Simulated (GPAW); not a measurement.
Consider KAgF3 (Cmmm).

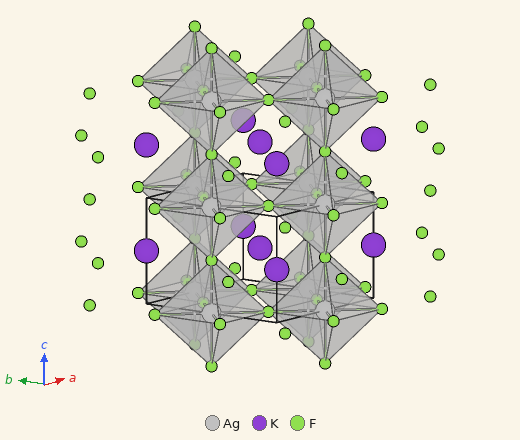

The structure (silver light grey, potassium purple, fluorine green). 1×1×2 conventional cells are drawn. Some periodic images of atoms are drawn too.

```xyz
5
Lattice="3.0930 -3.1350 0.0000 3.0930 3.1350 0.0000 0.0000 0.0000 4.1500" Properties=species:S:1:pos:R:3 pbc="T T T"
Ag    3.0930    0.0000    0.0000
K     0.0000    0.0000    2.0750
F     3.0930    0.0000    2.0750
F     1.5465    1.5675    0.0000
F     1.5465   -1.5675    0.0000
```

Absorber: atom 2, with 8 F at 3.03 Å, 2 F at 3.09 Å and 2 F at 3.13 Å (distorted cuboctahedral, site symmetry mmm). Method: GPAW, LDA, excited-electron core hole (neutral cell), 20-atom cell with 7.4 Å between holes, 4×4×4 k points, dipole transitions, Gaussian full width 0.9 eV up to 4 eV, rising linearly to 3.5 eV at 25 eV.

Q: Where do the maxima of the K K edge fall?

Main maxima up to 30 eV above the zero (height): 5.1 eV (1.66), 8.8 eV (2.46), 18.2 eV (1.02), 23.3 eV (1.03) and 29.7 eV (1.99). A K edge sees empty p states on the absorber. The total-energy difference is 3610.33 eV. One term is added: -19.73 eV, since the hole is spin-paired here and a spin-polarised one costs that much less in the free atom (computed apart). The photon energy is then 3590.60 eV. The tabulated edge of the element is 3608.4 eV. The functional leaves an error in such absolute values: in the free atom LDA prices this hole 11.1 eV below PBE (computed apart), and PBE is itself good to a few eV.

The K K spectrum (energy from the lowest empty level; intensity scaled to a mean of 1 over the first 20 eV; polarised curves are means over the symmetry-equivalent atoms):

```
E (eV)  isotropic  ε ∥ x  ε ∥ y  ε ∥ z
  -2.0       0.00   0.00   0.00   0.00
  -0.5       0.00   0.00   0.00   0.00
   1.0       0.00   0.00   0.00   0.00
   2.5       0.04   0.05   0.04   0.04
   4.0       0.89   0.92   0.91   0.83
   5.5       1.57   1.45   1.47   1.80
   7.0       1.76   1.78   1.90   1.60
   8.5       2.40   2.76   2.68   1.75
  10.0       1.99   1.91   1.88   2.18
  11.5       1.35   1.12   1.05   1.87
  13.0       0.59   0.51   0.48   0.78
  14.5       0.27   0.29   0.28   0.25
  16.0       0.46   0.54   0.57   0.27
  17.5       0.95   1.02   1.01   0.82
  19.0       0.96   0.94   0.91   1.04
  20.5       0.85   0.83   0.86   0.85
  22.0       0.95   0.92   0.99   0.92
  23.5       1.02   0.96   1.02   1.09
  25.0       0.94   0.91   0.96   0.94
  26.5       1.09   1.15   1.23   0.88
  28.0       1.61   1.69   1.76   1.37
  29.5       1.99   2.03   2.01   1.93
  31.0       1.76   1.78   1.66   1.83
```

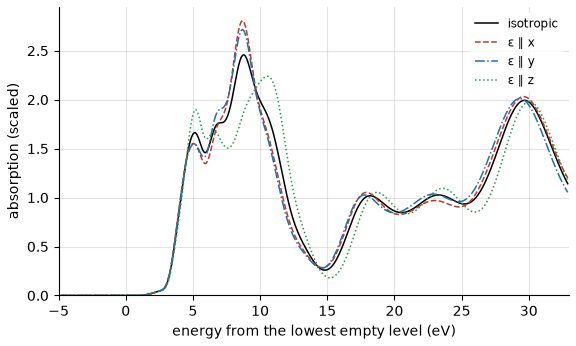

The K K edge.

The primitive cell holds an odd number of electrons, so a spin-paired run has to come out metallic; that is right for a metal, but some such compounds are magnetic or distorted insulators. The mesh is coarse (0.26 Å⁻¹ between points), so small maxima may be mesh ripples. Lifetime broadening is put in by hand, and intensities beyond about 20 eV depend on it and on the partial waves. The structure is a published determination, not relaxed.

Wall times of the underlying runs (GPAW, LDA, KAgF3, cutoff 500 eV), all on 4 MPI ranks of Arm Neoverse V2, shared host:

| run | atoms | k-mesh | spectrum's k-mesh | empty bands | core hole | wall time |
| --- | --- | --- | --- | --- | --- | --- |
| SCF | 5 | 6×6×6 | – | – | – | 16 s |
| core-level spectrum | 20 | 3×3×3 | 4×4×4 | 194 | XCH | 8.4 min |

[Banner, clock and machine lines of the logs are left out without a mark of their own.]

[Logs are printed without paths, hosts, clocks, repeated set-up lines and the standing remarks that a program may print on its own settings, such as how far it seeks lower states.]

[Hosts, paths, dates, database ids (printed as entryN), source tags and the programs' standing remarks are cut or masked in the printed files.]

[Lists of maxima count a maximum above −3 eV only where it reaches 4 % of the highest in the window and stands out from its surroundings by 2 % of it (1.5 % where it reaches 55 %); shoulders and weaker maxima are passed over, and of the rest the first, up to two pre-edge ones and the few strongest are named.]
